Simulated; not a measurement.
HfH₂O₂F₂: single-point calculation

System: HfH₂O₂F₂, SMILES [OH][Hf]([OH])([F])[F].
Method: RKS PBE/def2-mTZVPP.

Some settings of this run were made unusual or wrong on purpose. The geometry comes from this level: PBE0-D4/def2-TZVP. Figures and captions count atoms from 1; the log counts them from 0 in places.

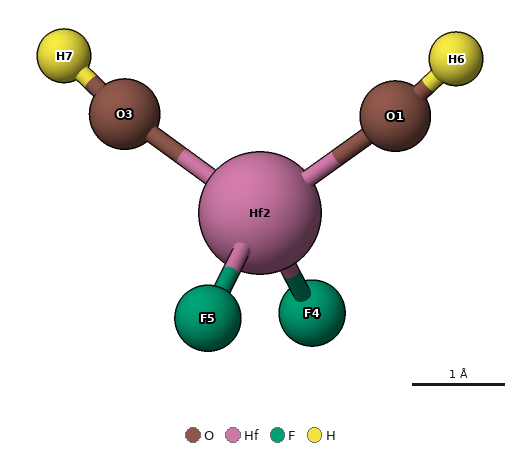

*The structure as given in the input (ball-and-stick view, seen at a tilt; atoms are numbered from 1 in the order of the input). Sticks mark near contacts.*

Bond lengths as drawn: F–Hf 1.92 Å, Hf–O 1.91 Å and H–O 0.95 Å.

## Input
```yaml
crystal:
  periodic: [false, false, false]
  atoms:
    - {symbol: O, position_ang: [-1.295895, 0.725486, 0.814100]}
    - {symbol: Hf, position_ang: [-0.033933, 0.072030, -0.463305]}
    - {symbol: O, position_ang: [1.382682, -0.908870, 0.362771]}
    - {symbol: F, position_ang: [-0.938734, -1.065867, -1.709907]}
    - {symbol: F, position_ang: [0.708518, 1.553471, -1.423297]}
    - {symbol: H, position_ang: [-1.851204, 0.997267, 1.536390]}
    - {symbol: H, position_ang: [2.028557, -1.373516, 0.883239]}
basis:
  gaussian: {orbitals: def2-mTZVPP, final_grid: {core_spheres: 1, valence_spheres: 1, degree: 1}}
hamiltonian: {xc: {name: PBE}}
output: {forces: true}
```

Run on 4 threads of Arm Neoverse V1, 23 GiB of memory available, shared host.

Launch command:
```bash
dft run in.yaml --threads 4 --pin off --events-out ev --progress --plain --max-ram 10444MiB
```

## What the program printed
```
Functional definition: PBE
  name "PBE"
  cite "Perdew, Burke & Ernzerhof, Phys. Rev. Lett. 77, 3865 (1996) doi:10.1103/PhysRevLett.77.3865"
  parent pbe
  parameter kappa = 0.804
  parameter beta = 0.06672455060314922
  exchange = pbe_x(kappa = kappa, mu = beta*pi^2/3)
  correlation = pbe_c(beta = beta)
1050 factors; their error is unknown
mean field evaluation 1: about -10853.0990 eV, gradient 1.1e2 eV
mean field evaluation 2: about -10716.0211 eV, gradient 2.8e2 eV
mean field evaluation 4: about -10869.8288 eV, gradient 2.0e1 eV
mean field evaluation 8: about -10870.5091 eV, gradient 6.3e-2 eV
mean field evaluation 16: about -10918.1428 eV, gradient 1.2e1 eV
mean field evaluation 32: about -10966.3379 eV, gradient 1.3e1 eV
mean field evaluation 64: about -10932.7827 eV, gradient 1.2e2 eV
mean field evaluation 96: about -10967.9148 eV, gradient 7.7e-6 eV
mean field evaluation 128: about -10962.2132 eV, gradient 3.2e1 eV
mean field evaluation 160: about -10967.8386 eV, gradient 2.5e-1 eV
mean field evaluation 192: about -10967.8767 eV, gradient 7.9e-1 eV
mean field evaluation 224: about -10925.4664 eV, gradient 1.3e2 eV
mean field evaluation 256: about -10966.2717 eV, gradient 2.6e1 eV
mean field evaluation 288: about -10965.8643 eV, gradient 1.9e1 eV
a density is far from that of the atoms, so the factors are made again for it
1555 factors; integrals over basis functions are off by at most 1.0e-3 eV
mean field evaluation 320: about -10967.5778 eV, gradient 9.5e0 eV
mean field evaluation 352: about -10947.2157 eV, gradient 9.8e1 eV
mean field evaluation 384: about -10932.9606 eV, gradient 6.0e1 eV
mean field evaluation 416: about -10967.9050 eV, gradient 2.1e-6 eV
mean field evaluation 448: about -10967.8741 eV, gradient 1.6e0 eV
mean field evaluation 480: about -10967.8838 eV, gradient 7.6e-1 eV
mean field evaluation 512: about -10966.0716 eV, gradient 3.3e0 eV
mean field evaluation 544: about -10967.8957 eV, gradient 1.9e-4 eV
mean field -10967.90497564 eV, -403.0630735416 hartree, gradient 2.1e-6 eV, S^2 0.000000; 11 other end points of the search recorded, 0 dependent functions left out
the calculation of the forces begins
reference -10967.90500501 eV, -403.0630746210 hartree; 24, 24 occupied and 118, 118 virtual orbitals, 1555 factors
Total energy: -10967.90500501 eV, -403.0630746210 hartree
Atom 0 at    -1.295895     0.725486     0.814100 Å, force   -13.124607     8.299996    13.997198 eV/Å
Atom 1 at    -0.033933     0.072030    -0.463305 Å, force    11.818791   -22.161182   126.078540 eV/Å
Atom 2 at     1.382682    -0.908870     0.362771 Å, force    13.433410    -8.970113     4.440844 eV/Å
Atom 3 at    -0.938734    -1.065867    -1.709907 Å, force   -39.864529   -44.541214   -75.358657 eV/Å
Atom 4 at     0.708518     1.553471    -1.423297 Å, force    29.609941    66.583165   -63.456133 eV/Å
Atom 5 at    -1.851204     0.997267     1.536390 Å, force     3.084735    -2.400266    -4.421799 eV/Å
Atom 6 at     2.028557    -1.373516     0.883239 Å, force    -4.957742     3.189613    -1.279994 eV/Å
Dipole moment:     0.203398    -0.469427     3.245578 e Å
```

## What the run reported

```csv
quantity,value
outcome,converged
total energy,−10967.9050 eV
SCF solution under orbital rotations,stable
largest force (length of the vector),128.556 eV/Å
dipole moment,15.78 D
wall time,33 s (CPU time 1.9 min)
peak memory,0.3 GiB
```

## Diagnosis

This input holds a deliberate fault: grid. The run converged all the same; its numbers are those of the faulty input and shouldn't be used.
